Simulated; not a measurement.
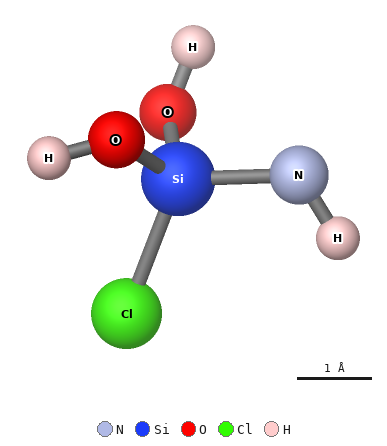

*The input geometry (ball-and-stick view, seen at an oblique angle).*

Bond lengths as drawn: Cl–Si 2.05 Å, H–N 1.02 Å, H–O 0.96 Å, N–Si 1.73 Å and O–Si 1.62 to 1.63 Å.

Molecular dynamics, with input and output: SiNH3ClO2

The run: molecular dynamics of SiNH3ClO2, multiplicity 2, SMILES [NH][Si](O)(O)Cl. Method and program: ROKS PBE/6-31G*.

The geometry comes from this level: PBE0-D4/def2-TZVP.

Input file:
```yaml
crystal:
  periodic: [false, false, false]
  atoms:
    - {symbol: N, position_ang: [-0.891349, 0.629033, 1.216841]}
    - {symbol: Si, position_ang: [0.027104, 0.060218, -0.135098]}
    - {symbol: O, position_ang: [1.543755, -0.091777, 0.427399]}
    - {symbol: O, position_ang: [-0.649648, -1.327170, -0.650891]}
    - {symbol: Cl, position_ang: [0.034508, 1.271469, -1.787080]}
    - {symbol: H, position_ang: [-1.437679, 1.476793, 1.067138]}
    - {symbol: H, position_ang: [2.262890, -0.069654, -0.205628]}
    - {symbol: H, position_ang: [-0.797481, -2.006012, 0.011418]}
basis:
  gaussian: {orbitals: "6-31G*"}
magnetization: {spin_polarized: false, initial_magnetization: 1}
hamiltonian: {xc: {name: PBE}}
md: {timestep: 1 fs, n_steps: 30, ensemble: nvt_langevin, temperature: 300, initial_velocities: maxwell_boltzmann, friction: 0.01, seed: 789}
```

Command:
```bash
dft run in.yaml --threads 4 --pin off --events-out ev --progress --plain --max-ram 10444MiB
```

What the program printed:
```
Functional definition: PBE
  name "PBE"
  cite "Perdew, Burke & Ernzerhof, Phys. Rev. Lett. 77, 3865 (1996) doi:10.1103/PhysRevLett.77.3865"
  parent pbe
  parameter kappa = 0.804
  parameter beta = 0.06672455060314922
  exchange = pbe_x(kappa = kappa, mu = beta*pi^2/3)
  correlation = pbe_c(beta = beta)
1015 factors; their error is unknown
mean field evaluation 1: about -25991.6390 eV, gradient 1.0e2 eV
mean field evaluation 2: about -25822.0219 eV, gradient 2.3e2 eV
mean field evaluation 4: about -26007.3603 eV, gradient 6.9e1 eV
mean field evaluation 8: about -26019.0857 eV, gradient 6.0e-1 eV
mean field evaluation 16: about -26019.0255 eV, gradient 4.1e-4 eV
mean field evaluation 32: about -26018.0860 eV, gradient 2.8e0 eV
mean field evaluation 64: about -26007.8687 eV, gradient 1.5e1 eV
mean field -26019.02549280 eV, -956.1815505313 hartree, gradient 2.2e-5 eV, S^2 0.750000; 3 other end points of the search recorded, 0 dependent functions left out
the calculation of the forces begins
reference -26019.02552519 eV, -956.1815517218 hartree; 29, 28 occupied and 60, 61 virtual orbitals, 1015 factors
md step     0: t =     0.00 fs  T =   262.5 K  F+E_penalty+E_count = -26019.02549280 eV  E_kin = 0.271446 eV  (142 SCF iters)
these checks for a lower state are left out or cut short: starts, cluster_reference, orbital_swaps, neighbouring_geometries, increment
1015 factors; their error is unknown
mean field -26019.03562496 eV, -956.1819228816 hartree, gradient 2.6e-5 eV, S^2 0.750000; 0 other end points of the search recorded, 0 dependent functions left out
the calculation of the forces begins
reference -26019.03565740 eV, -956.1819240735 hartree; 29, 28 occupied and 60, 61 virtual orbitals, 1015 factors
md step     1: t =     1.00 fs  T =   300.8 K  F+E_penalty+E_count = -26019.03562496 eV  E_kin = 0.311025 eV  (35 SCF iters)
[... from here on the SCF iterations and repeated set-up lines of each step are left out, up to the last step ...]
md step     2: t =     2.00 fs  T =   264.6 K  F+E_penalty+E_count = -26019.02205852 eV  E_kin = 0.273634 eV  (36 SCF iters)
md step     3: t =     3.00 fs  T =   248.9 K  F+E_penalty+E_count = -26019.01145991 eV  E_kin = 0.257373 eV  (35 SCF iters)
md step     4: t =     4.00 fs  T =   251.2 K  F+E_penalty+E_count = -26019.01795521 eV  E_kin = 0.259716 eV  (36 SCF iters)
md step     5: t =     5.00 fs  T =   264.2 K  F+E_penalty+E_count = -26019.02387653 eV  E_kin = 0.273187 eV  (36 SCF iters)
md step     6: t =     6.00 fs  T =   248.3 K  F+E_penalty+E_count = -26019.00180490 eV  E_kin = 0.256730 eV  (36 SCF iters)
md step     7: t =     7.00 fs  T =   220.1 K  F+E_penalty+E_count = -26018.96046350 eV  E_kin = 0.227649 eV  (36 SCF iters)
md step     8: t =     8.00 fs  T =   206.3 K  F+E_penalty+E_count = -26018.94421514 eV  E_kin = 0.213280 eV  (36 SCF iters)
md step     9: t =     9.00 fs  T =   240.2 K  F+E_penalty+E_count = -26018.96122397 eV  E_kin = 0.248422 eV  (37 SCF iters)
md step    10: t =    10.00 fs  T =   241.4 K  F+E_penalty+E_count = -26018.95776434 eV  E_kin = 0.249626 eV  (36 SCF iters)
md step    11: t =    11.00 fs  T =   204.0 K  F+E_penalty+E_count = -26018.91655940 eV  E_kin = 0.210952 eV  (36 SCF iters)
md step    12: t =    12.00 fs  T =   165.7 K  F+E_penalty+E_count = -26018.88349883 eV  E_kin = 0.171390 eV  (37 SCF iters)
md step    13: t =    13.00 fs  T =   177.8 K  F+E_penalty+E_count = -26018.89352487 eV  E_kin = 0.183859 eV  (37 SCF iters)
md step    14: t =    14.00 fs  T =   209.4 K  F+E_penalty+E_count = -26018.92195101 eV  E_kin = 0.216490 eV  (36 SCF iters)
md step    15: t =    15.00 fs  T =   216.6 K  F+E_penalty+E_count = -26018.92071575 eV  E_kin = 0.223983 eV  (36 SCF iters)
md step    16: t =    16.00 fs  T =   172.0 K  F+E_penalty+E_count = -26018.88178561 eV  E_kin = 0.177856 eV  (37 SCF iters)
md step    17: t =    17.00 fs  T =   180.4 K  F+E_penalty+E_count = -26018.86341108 eV  E_kin = 0.186532 eV  (34 SCF iters)
md step    18: t =    18.00 fs  T =   215.3 K  F+E_penalty+E_count = -26018.90176473 eV  E_kin = 0.222603 eV  (36 SCF iters)
md step    19: t =    19.00 fs  T =   225.0 K  F+E_penalty+E_count = -26018.93316587 eV  E_kin = 0.232666 eV  (36 SCF iters)
md step    20: t =    20.00 fs  T =   213.6 K  F+E_penalty+E_count = -26018.91389481 eV  E_kin = 0.220915 eV  (36 SCF iters)
md step    21: t =    21.00 fs  T =   189.0 K  F+E_penalty+E_count = -26018.88276126 eV  E_kin = 0.195410 eV  (34 SCF iters)
md step    22: t =    22.00 fs  T =   192.3 K  F+E_penalty+E_count = -26018.88992613 eV  E_kin = 0.198880 eV  (34 SCF iters)
md step    23: t =    23.00 fs  T =   245.7 K  F+E_penalty+E_count = -26018.93438992 eV  E_kin = 0.254096 eV  (34 SCF iters)
md step    24: t =    24.00 fs  T =   304.7 K  F+E_penalty+E_count = -26018.95862403 eV  E_kin = 0.315132 eV  (34 SCF iters)
md step    25: t =    25.00 fs  T =   286.0 K  F+E_penalty+E_count = -26018.91752965 eV  E_kin = 0.295787 eV  (34 SCF iters)
md step    26: t =    26.00 fs  T =   248.6 K  F+E_penalty+E_count = -26018.87912092 eV  E_kin = 0.257116 eV  (34 SCF iters)
md step    27: t =    27.00 fs  T =   268.9 K  F+E_penalty+E_count = -26018.90485225 eV  E_kin = 0.278113 eV  (35 SCF iters)
md step    28: t =    28.00 fs  T =   288.0 K  F+E_penalty+E_count = -26018.92079332 eV  E_kin = 0.297778 eV  (36 SCF iters)
md step    29: t =    29.00 fs  T =   232.6 K  F+E_penalty+E_count = -26018.88596348 eV  E_kin = 0.240570 eV  (36 SCF iters)
these checks for a lower state are left out or cut short: starts, cluster_reference, orbital_swaps, neighbouring_geometries, increment
1015 factors; their error is unknown
mean field -26018.84483301 eV, -956.1749114067 hartree, gradient 2.5e-5 eV, S^2 0.750000; 0 other end points of the search recorded, 0 dependent functions left out
the calculation of the forces begins
reference -26018.84486523 eV, -956.1749125907 hartree; 29, 28 occupied and 60, 61 virtual orbitals, 1015 factors
1015 factors; their error is unknown
mean field evaluation 288: about -26018.8397 eV, gradient 4.9e0 eV
mean field evaluation 320: about -25972.5262 eV, gradient 9.1e1 eV
mean field -26018.84483301 eV, -956.1749114067 hartree, gradient 2.9e-5 eV, S^2 0.750000; 4 other end points of the search recorded, 0 dependent functions left out
the calculation of the forces begins
reference -26018.84486523 eV, -956.1749125907 hartree; 29, 28 occupied and 60, 61 virtual orbitals, 1015 factors
md step    30: t =    30.00 fs  T =   186.3 K  F+E_penalty+E_count = -26018.84483301 eV  E_kin = 0.192683 eV  (108 SCF iters)
```

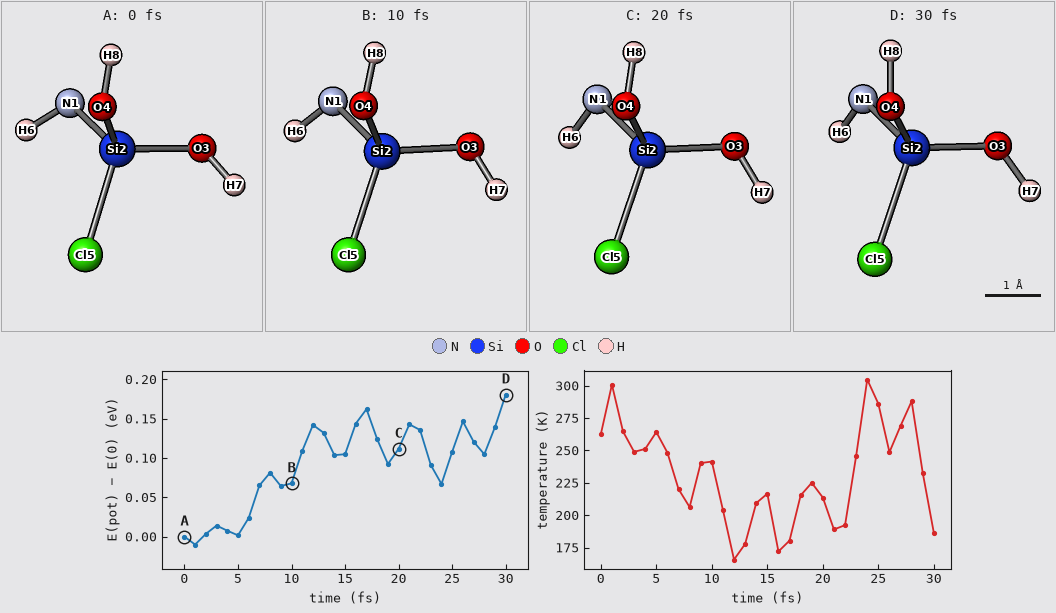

*Frames of the molecular dynamics (ball-and-stick, seen at a tilt) above the curves, on which the letters mark them.*

The trajectory kept here has 31 frames over 30 fs. The temperature starts at 262 K, ranges from 166 to 305 K and averages 229 K over the second half. The potential energy ends 0.181 eV above its first value. After an unweighted best fit of the last frame on the first, the root-mean-square displacement is 0.24 Å, and H7 has moved furthest (0.41 Å).

```
Total energy: -26018.84486523 eV, -956.1749125907 hartree
Atom 0 at    -0.857856     0.500079     1.274993 Å, force    -0.120659     0.432151     0.490539 eV/Å
Atom 1 at     0.065363     0.010583    -0.095178 Å, force    -0.290756     0.210144    -1.573577 eV/Å
Atom 2 at     1.613062    -0.165485     0.481567 Å, force     1.053709     0.323490    -0.735802 eV/Å
Atom 3 at    -0.761811    -1.332221    -0.669280 Å, force     0.079026    -0.888658     1.212357 eV/Å
Atom 4 at    -0.014863     1.295159    -1.867282 Å, force     0.249218    -0.736911     1.204911 eV/Å
Atom 5 at    -0.958974     1.526518     1.357337 Å, force    -0.150754     0.008254     0.062838 eV/Å
Atom 6 at     2.416816     0.197431    -0.008535 Å, force    -1.353237    -0.494869     0.495821 eV/Å
Atom 7 at    -1.058521    -1.962793     0.076588 Å, force     0.533452     1.146400    -1.157087 eV/Å
Dipole moment:     0.277110     0.006582     0.304099 e Å
```

Trajectory as extended XYZ (Å, eV, eV/Å), 12 of the 31 frames kept, from step=0 to step=30:
```
8
Properties=species:S:1:pos:R:3:forces:R:3 step=0 time_fs=0.0 energy=-26019.02549 temperature=262.5
N    -0.8913    0.6290    1.2168    0.0789  -0.3551   0.4642
Si    0.0271    0.0602   -0.1351   -0.3117   0.6300   0.1843
O     1.5438   -0.0918    0.4274    0.4183  -0.1612   0.9780
O    -0.6496   -1.3272   -0.6509   -0.3955  -0.3894  -1.0287
Cl    0.0345    1.2715   -1.7871    0.0078   0.3339  -0.5433
H    -1.4377    1.4768    1.0671   -0.2998   0.4450  -0.1042
H     2.2629   -0.0697   -0.2056    0.6022   0.0433  -0.5703
H    -0.7975   -2.0060    0.0114   -0.1001  -0.5466   0.6199
8
Properties=species:S:1:pos:R:3:forces:R:3 step=3 time_fs=3.0 energy=-26019.01146 temperature=248.9
N    -0.8965    0.6282    1.2258    0.5081  -0.7848   0.0816
Si    0.0322    0.0625   -0.1522   -0.0465   0.2284   1.2457
O     1.5695   -0.1010    0.4480    0.9355   0.0412  -0.7214
O    -0.6673   -1.3302   -0.6600   -0.5650  -1.6680   0.5013
Cl    0.0290    1.2730   -1.7846    0.0559   0.4510  -0.7491
H    -1.4130    1.4956    1.1221   -0.3572   0.6417  -0.1856
H     2.3046   -0.0324   -0.2286   -0.8493  -0.0639   0.7150
H    -0.8323   -2.0438    0.0365    0.3184   1.1544  -0.8875
8
Properties=species:S:1:pos:R:3:forces:R:3 step=5 time_fs=5.0 energy=-26019.02388 temperature=264.2
N    -0.8998    0.6243    1.2326   -0.1206   0.4194  -0.1891
Si    0.0372    0.0663   -0.1611   -0.0892  -0.2095   1.6460
O     1.5858   -0.1051    0.4608    0.3558   0.1232  -0.9594
O    -0.6815   -1.3373   -0.6647   -0.1025  -0.4331  -0.0964
Cl    0.0245    1.2730   -1.7853    0.0939   0.5154  -0.8505
H    -1.4145    1.5400    1.1429    0.4332  -0.6756  -0.1051
H     2.3024   -0.0098   -0.2299   -0.7017  -0.0985   0.6848
H    -0.8375   -2.0250    0.0216    0.1311   0.3586  -0.1303
8
Properties=species:S:1:pos:R:3:forces:R:3 step=8 time_fs=8.0 energy=-26018.94421 temperature=206.3
N    -0.9044    0.6172    1.2439    0.0049   0.5279  -0.4576
Si    0.0451    0.0696   -0.1704   -0.2998  -0.7036   2.1065
O     1.6065   -0.1081    0.4780   -1.7090  -0.0500   0.1133
O    -0.7050   -1.3477   -0.6712    0.5808   1.4896  -1.2316
Cl    0.0181    1.2726   -1.7881    0.1451   0.5589  -0.9044
H    -1.3740    1.5668    1.1756    0.4956  -0.8831  -0.1235
H     2.2644    0.0196   -0.2029    0.9653   0.1203  -0.7550
H    -0.8216   -1.9834    0.0205   -0.1830  -1.0600   1.2522
8
Properties=species:S:1:pos:R:3:forces:R:3 step=11 time_fs=11.0 energy=-26018.91656 temperature=204.0
N    -0.9090    0.6071    1.2585    0.9400  -1.0798  -0.7054
Si    0.0561    0.0675   -0.1731   -0.6525  -0.9109   2.2696
O     1.6181   -0.1107    0.4926   -0.5907   0.2303  -1.3107
O    -0.7253   -1.3516   -0.6839    0.5139  -0.2108   1.1570
Cl    0.0132    1.2750   -1.7948    0.1713   0.4872  -0.7637
H    -1.2911    1.5466    1.1893   -0.2887   0.7302  -0.1553
H     2.2821    0.0498   -0.2285   -0.2140  -0.1562   0.5357
H    -0.8193   -1.9962    0.0917    0.1207   0.9100  -1.0272
8
Properties=species:S:1:pos:R:3:forces:R:3 step=14 time_fs=14.0 energy=-26018.92195 temperature=209.4
N    -0.9090    0.5913    1.2713    0.7266  -0.3706  -0.8763
Si    0.0657    0.0614   -0.1683   -0.8813  -0.8426   1.8820
O     1.6248   -0.1133    0.5017   -0.5696   0.2342  -1.3538
O    -0.7402   -1.3535   -0.6891    0.8202   0.4513   0.8327
Cl    0.0084    1.2801   -1.8041    0.2033   0.2918  -0.4383
H    -1.2185    1.5745    1.1813   -0.0741   0.1007  -0.0247
H     2.2888    0.0697   -0.2141   -0.1912  -0.1830   0.5318
H    -0.8245   -1.9519    0.1023   -0.0340   0.3182  -0.5535
8
Properties=species:S:1:pos:R:3:forces:R:3 step=16 time_fs=16.0 energy=-26018.88179 temperature=172.0
N    -0.9070    0.5795    1.2764    0.4285   0.7182  -0.9511
Si    0.0705    0.0550   -0.1622   -0.9180  -0.6692   1.4634
O     1.6293   -0.1154    0.5030   -1.6427  -0.0968  -0.2349
O    -0.7478   -1.3524   -0.6901    1.1362   1.7703  -0.7447
Cl    0.0067    1.2822   -1.8114    0.2275   0.1364  -0.1821
H    -1.1722    1.6066    1.1727    0.1721  -0.9232   0.1188
H     2.2795    0.0850   -0.1736    0.9021   0.1266  -0.5980
H    -0.8346   -1.9061    0.0792   -0.3056  -1.0625   1.1286
8
Properties=species:S:1:pos:R:3:forces:R:3 step=19 time_fs=19.0 energy=-26018.93317 temperature=225.0
N    -0.9023    0.5629    1.2805    0.5195   0.5071  -0.8694
Si    0.0733    0.0436   -0.1486   -0.8580  -0.4553   0.8279
O     1.6305   -0.1220    0.5042   -0.7427   0.0967  -0.8317
O    -0.7557   -1.3469   -0.6951    0.9382   0.6022   0.7226
Cl    0.0045    1.2846   -1.8223    0.2399  -0.0885   0.1934
H    -1.0997    1.5940    1.1697   -0.0270  -0.5600   0.1860
H     2.3146    0.1273   -0.1532    0.0534  -0.1026   0.1050
H    -0.8783   -1.9063    0.1107   -0.1233   0.0004  -0.3337
8
Properties=species:S:1:pos:R:3:forces:R:3 step=22 time_fs=22.0 energy=-26018.88993 temperature=192.3
N    -0.8928    0.5477    1.2786    0.6860  -0.8637  -0.5814
Si    0.0724    0.0328   -0.1354   -0.6986  -0.3000   0.1986
O     1.6259   -0.1337    0.5034    0.3374   0.3930  -1.3614
O    -0.7583   -1.3419   -0.6958    0.6082  -0.3008   1.6180
Cl    0.0014    1.2880   -1.8344    0.2403  -0.2954   0.5284
H    -1.0365    1.5481    1.1809   -0.3620   1.0099   0.1365
H     2.3597    0.1546   -0.1264   -0.9557  -0.4332   0.7725
H    -0.9258   -1.9234    0.1258    0.1444   0.7902  -1.3112
8
Properties=species:S:1:pos:R:3:forces:R:3 step=25 time_fs=25.0 energy=-26018.91753 temperature=286.0
N    -0.8799    0.5269    1.2752    0.2027   0.6975  -0.2198
Si    0.0689    0.0229   -0.1204   -0.3876  -0.0305  -0.5859
O     1.6241   -0.1438    0.4953   -1.4796  -0.4135   0.2548
O    -0.7605   -1.3391   -0.6845    1.1546   1.4101  -0.9152
Cl   -0.0034    1.2922   -1.8477    0.2487  -0.5097   0.8512
H    -1.0032    1.5692    1.2289   -0.1314  -0.4353   0.1865
H     2.3496    0.1541   -0.0469    0.8535   0.3363  -0.7745
H    -0.9630   -1.8950    0.0576   -0.4608  -1.0548   1.2030
8
Properties=species:S:1:pos:R:3:forces:R:3 step=27 time_fs=27.0 energy=-26018.90485 temperature=268.9
N    -0.8697    0.5134    1.2732   -0.0676   1.3563   0.1565
Si    0.0677    0.0176   -0.1097   -0.2939   0.0696  -1.1113
O     1.6199   -0.1519    0.4893   -1.0954  -0.4004   0.2022
O    -0.7617   -1.3374   -0.6771    1.0603   1.1458  -0.7398
Cl   -0.0087    1.2943   -1.8565    0.2519  -0.6231   1.0242
H    -0.9857    1.5730    1.2732   -0.0480  -1.0091   0.1145
H     2.3680    0.1684   -0.0167    0.5806   0.2843  -0.6163
H    -0.9949   -1.9068    0.0522   -0.3879  -0.8234   0.9700
8
Properties=species:S:1:pos:R:3:forces:R:3 step=30 time_fs=30.0 energy=-26018.84483 temperature=186.3
N    -0.8579    0.5001    1.2750   -0.1207   0.4322   0.4905
Si    0.0654    0.0106   -0.0952   -0.2908   0.2101  -1.5736
O     1.6131   -0.1655    0.4816    1.0537   0.3235  -0.7358
O    -0.7618   -1.3322   -0.6693    0.0790  -0.8887   1.2124
Cl   -0.0149    1.2952   -1.8673    0.2492  -0.7369   1.2049
H    -0.9590    1.5265    1.3573   -0.1508   0.0083   0.0628
H     2.4168    0.1974   -0.0085   -1.3532  -0.4949   0.4958
H    -1.0585   -1.9628    0.0766    0.5335   1.1464  -1.1571
```

Results in brief:

- outcome: finished
- mean temperature over the second half: 229 K
- trajectory: 30 steps, 30 fs
- ensemble: nvt_langevin
- temperature in the input: 300 K
- time step: 1 fs
- potential energy (last step): −26018.8449 eV
- ⟨S²⟩ (last step): 0.750
- SCF solution under orbital rotations (last step): stable
- largest force (length of the vector) (last step): 1.714 eV/Å
- dipole moment (last step): 1.98 D
- hardware: 4 threads of Arm Neoverse V1, 23 GiB of memory available, shared host
- wall time: 42 s (CPU time 2.6 min)
- peak memory: 0.46 GiB

So short a trajectory is not equilibrated. The logged temperature at the start can lie below the typed one, since it is counted over all degrees of freedom.
